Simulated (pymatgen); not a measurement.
# Na₂SO₄: X-ray and neutron lines compared

Na₂SO₄ (space group Pnma, No. 62), a = 9.438 Å, b = 6.933 Å and c = 5.196 Å (computed by DFT). The two patterns below are simulations from the same structure, for X-rays of 0.7749 Å and neutrons of 1.622 Å (without magnetic scattering). The axis Q = 4π sin θ/λ doesn’t depend on the wavelength, so lines of the same planes stand at the same place.

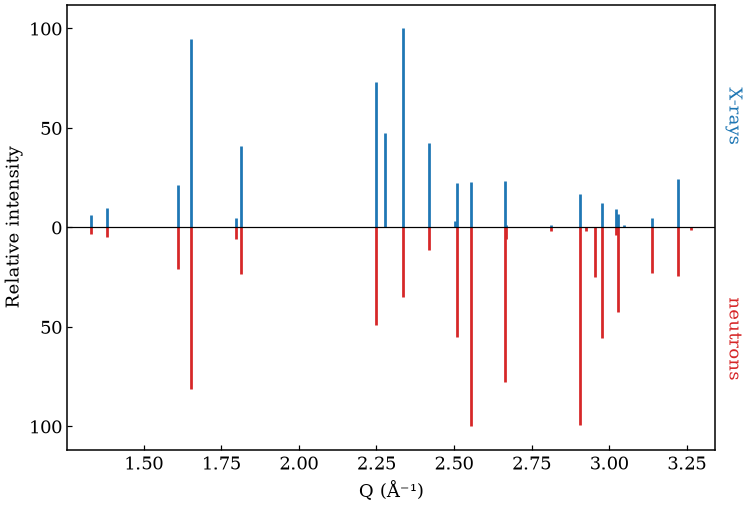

In the range that both cover, (301) (d = 2.691 Å) is the strongest line with X-rays and (221) (d = 2.461 Å) with neutrons. (212) goes from 17 % with X-rays to 99 % with neutrons. (301) goes from 100 % with X-rays to 35 % with neutrons. X-rays scatter from electrons, so S with 16 of them outweighs O with 8, and the atoms' scattering falls off towards high Q. Neutrons scatter from nuclei, without such a fall-off, and with scattering lengths that have nothing to do with the number of electrons: 2.8 fm for S, 3.6 fm for Na and 5.8 fm for O. Both patterns are scaled to their strongest line in the range shown, and some weak lines are left out. Whether Na₂SO₄ takes this structure at room conditions isn't tested here.

Run times and hardware (pymatgen, Na2SO4), all on 1 thread of Arm Neoverse V2, shared host:

| run | wall time |
| --- | --- |
| X-ray powder pattern | 1.5 s |
| neutron powder pattern | 1.2 s |
